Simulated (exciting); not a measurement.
## S K-edge absorption of K2S, all-electron BSE

Aim: the S K absorption edge of K2S with the electron–hole interaction treated explicitly, and what each term of the kernel does.

Method: X-ray absorption, core-level Bethe-Salpeter equation, exchange and statically screened direct term, Tamm-Dancoff, all-electron LAPW+lo PBEsol, in exciting sodium.

### 1. Starting point

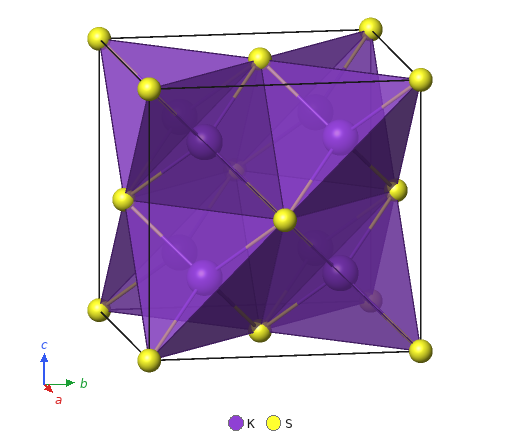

Start, viewed slightly off an axis; potassium purple, sulfur yellow. This picture shows the conventional cell, with its axes. Some periodic images of atoms are drawn too.

As a file:

```xyz
3
Lattice="0.0000 3.6955 3.6955 3.6955 0.0000 3.6955 3.6955 3.6955 0.0000" Properties=species:S:1:pos:R:3 pbc="T T T"
K     5.5433    5.5433    5.5433
K     1.8478    1.8478    1.8478
S     0.0000    0.0000    0.0000
```

Differences between curves are given as r.m.s. difference over r.m.s. height.

### 2. The self-consistent potential

The species files are the program's own, with muffin-tin radii set in the input.

input.xml

```
<input>
  <title>K2S</title>
  <structure speciespath="." autormt="false" epslat="1.0e-5">
    <crystal>
      <basevect>0.0000000000 6.9834828923 6.9834828923</basevect>
      <basevect>6.9834828923 0.0000000000 6.9834828923</basevect>
      <basevect>6.9834828923 6.9834828923 0.0000000000</basevect>
    </crystal>
    <species speciesfile="K.xml" rmt="2.464">
      <atom coord="0.7500000000 0.7500000000 0.7500000000"/>
      <atom coord="0.2500000000 0.2500000000 0.2500000000"/>
    </species>
    <species speciesfile="S.xml" rmt="2.300">
      <atom coord="0.0000000000 0.0000000000 0.0000000000"/>
    </species>
  </structure>
  <groundstate do="fromscratch" xctype="GGA_PBE_SOL" ngridk="3 3 3" rgkmax="7" gmaxvr="14" nempty="8" swidth="0.001" maxscl="100" epsengy="1e-5"/>
</input>
```

Launch:

```sh
> OMP_NUM_THREADS=1 mpirun -n 4 exciting
```

The program printed:

```text
EXCITING SODIUM started
********************************************************************************
* Ground-state run starting from atomic densities                              *
********************************************************************************
+ Starting initialization                                                      +
 Lattice vectors (cartesian) :
      0.0000000000      6.9834828923      6.9834828923
      6.9834828923      0.0000000000      6.9834828923
      6.9834828923      6.9834828923      0.0000000000
 Reciprocal lattice vectors (cartesian) :
     -0.4498604353      0.4498604353      0.4498604353
      0.4498604353     -0.4498604353      0.4498604353
      0.4498604353      0.4498604353     -0.4498604353
 Unit cell volume                           :     681.1554195475
 Brillouin zone volume                      :       0.3641609629
 Species :    1 (K)
     parameters loaded from                 :    K.xml
     name                                   :    potassium
     nuclear charge                         :     -19.00000000
     electronic charge                      :      19.00000000
     atomic mass                            :   71271.84085000
     muffin-tin radius                      :       2.46400000
     # of radial points in muffin-tin       :     350
     atomic positions (lattice) :
       1 :   0.75000000  0.75000000  0.75000000
       2 :   0.25000000  0.25000000  0.25000000
 Species :    2 (S)
     parameters loaded from                 :    S.xml
     name                                   :    sulphur
     nuclear charge                         :     -16.00000000
     electronic charge                      :      16.00000000
     atomic mass                            :   58452.74216000
     muffin-tin radius                      :       2.30000000
     # of radial points in muffin-tin       :     300
     atomic positions (lattice) :
       1 :   0.00000000  0.00000000  0.00000000
 Total number of atoms per unit cell        :       3
 Spin treatment                             :    spin-unpolarised
 Number of Bravais lattice symmetries       :      48
 Number of crystal symmetries               :      48
 k-point grid                               :       3    3    3
 Total number of k-points                   :       4
 k-point set is reduced with crystal symmetries
 R^MT_min * |G+k|_max (rgkmax)              :       7.00000000
 Species with R^MT_min                      :       2 (S)
 Maximum |G+k| for APW functions            :       3.04347826
 Maximum |G| for potential and density      :      14.00000000
 G-vector grid sizes                        :      45    45    45
 Total number of G-vectors                  :   31415
 Maximum angular momentum used for
     APW functions                          :       8
     computing H and O matrix elements      :       8
     potential and density                  :       8
     inner part of muffin-tin               :       2
 Total nuclear charge                       :     -54.00000000
 Total electronic charge                    :      54.00000000
 Total core charge                          :      30.00000000
 Total valence charge                       :      24.00000000
 Number of empty states                     :       8
 Total number of valence states             :      21
 Maximum Hamiltonian size                   :     352
 Maximum number of plane-waves              :     332
 Total number of local-orbitals             :      20
 Exchange-correlation type                  :      22
     PBEsol, Phys. Rev. Lett. 100, 136406 (2008)
     Generalised gradient approximation (GGA)
 Smearing scheme                            :    Gaussian
 Smearing width                             :       0.00100000
 Using multisecant Broyden potential mixing
+ Ending initialization                                                        +
********************************************************************************
* Groundstate module started                                                   *
********************************************************************************
 Output level for this task is set to normal
+ Self-consistent loop started                                                 +
 Density and potential initialised from atomic data
+ SCF iteration number :    1                                                  +
 Total energy                               :     -1604.47309522
 _______________________________________________________________
 Fermi energy                               :         0.01640892
 Kinetic energy                             :      1609.02043361
 Coulomb energy                             :     -3123.00670662
 Exchange energy                            :       -88.00888341
 Correlation energy                         :        -2.47793880
 DOS at Fermi energy (states/Ha/cell)       :         0.00000000
 Electron charges :
     core                                   :        30.00000000
     core leakage                           :         0.00003578
     valence                                :        24.00000000
     interstitial                           :         3.48411363
     charge in muffin-tin spheres :
                  atom     1     K          :        17.61062583
                  atom     2     K          :        17.61062583
                  atom     3     S          :        15.29463472
     total charge in muffin-tins            :        50.51588637
     total charge                           :        54.00000000
 Estimated fundamental gap                  :         0.14308531
        valence-band maximum at    4      0.6667  0.3333  0.0000
     conduction-band minimum at    1      0.0000  0.0000  0.0000
[... further iterations ...]
| Convergence targets achieved. Performing final SCF iteration                 +
 Total energy                               :     -1601.34036916
 _______________________________________________________________
 Fermi energy                               :         0.05923445
 Kinetic energy                             :      1610.90315013
 Coulomb energy                             :     -3121.94395004
 Exchange energy                            :       -87.82268653
 Correlation energy                         :        -2.47688273
 DOS at Fermi energy (states/Ha/cell)       :         0.00000000
 Electron charges :
     core                                   :        30.00000000
     core leakage                           :         0.00003641
     valence                                :        24.00000000
     interstitial                           :         3.89895110
     charge in muffin-tin spheres :
                  atom     1     K          :        17.67493285
                  atom     2     K          :        17.67493285
                  atom     3     S          :        14.75118320
     total charge in muffin-tins            :        50.10104890
     total charge                           :        54.00000000
 Estimated fundamental gap                  :         0.08561371
        valence-band maximum at    4      0.6667  0.3333  0.0000
     conduction-band minimum at    1      0.0000  0.0000  0.0000
+ Self-consistent loop stopped                                                 +
 STATE.OUT is written
********************************************************************************
* Groundstate module stopped                                                   *
********************************************************************************
 Total time spent (seconds)                 :        18.68
- CAUTION! Warnings have been written in file WARNING.OUT !                    -
| EXCITING SODIUM stopped                                                      =
```

It took 20 s on 4 MPI ranks of Arm Neoverse V2, shared host.

The warnings file holds hints only, no warning.

The mesh shows a gap of 2.33 eV. Core levels (Dirac, from the valence top):

| atom | level | energy (eV) |
| --- | --- | --- |
| K | 1s1/2 | -3510.4 |
| K | 2s1/2 | -346.4 |
| K | 2p1/2 | -275.4 |
| K | 2p3/2 | -272.5 |
| S | 1s1/2 | -2392.6 |
| S | 2s1/2 | -202.3 |
| S | 2p1/2 | -148.2 |
| S | 2p3/2 | -147.0 |

### 3. A richer basis for the empty states

Each species file gets more local orbitals, built from u and its energy derivative at 0.15 Ha and u at 0.9 Ha.

input.xml is that of step 2.

SPECIES.xml, added lines

```
<lo l="L">  <!-- L = 0, 1, 2 -->
  <wf matchingOrder="0" trialEnergy="0.1500" searchE="false"/>
  <wf matchingOrder="1" trialEnergy="0.1500" searchE="false"/>
  <wf matchingOrder="0" trialEnergy="0.9000" searchE="false"/>
</lo>
```

Launch:

```sh
> OMP_NUM_THREADS=1 mpirun -n 4 exciting
```

The program printed:

```text
EXCITING SODIUM started
********************************************************************************
* Ground-state run starting from atomic densities                              *
********************************************************************************
+ Starting initialization                                                      +
[... lattice and species ...]
 Spin treatment                             :    spin-unpolarised
 Number of Bravais lattice symmetries       :      48
[...]
+ Self-consistent loop stopped                                                 +
 STATE.OUT is written
********************************************************************************
* Groundstate module stopped                                                   *
********************************************************************************
 Total time spent (seconds)                 :        16.14
- CAUTION! Warnings have been written in file WARNING.OUT !                    -
| EXCITING SODIUM stopped                                                      =
[key lines of the parts left out:]
Total energy                               :     -1601.34070440
Fermi energy                               :         0.05933518
```

The job ended after 18 s (4 MPI ranks).

Against the first ground state the total energy moves by -3 meV an atom and the gap by 0.00 eV.

(Continued in part 2 of 3.)

[Banner, clock and machine lines of the logs are left out without a mark of their own.]

[Logs are printed without paths, hosts, clocks, repeated set-up lines and the standing remarks that a program may print on its own settings, such as how far it seeks lower states.]

[Hosts, paths, dates, database ids (printed as entryN), source tags and the programs' standing remarks are cut or masked in the printed files.]
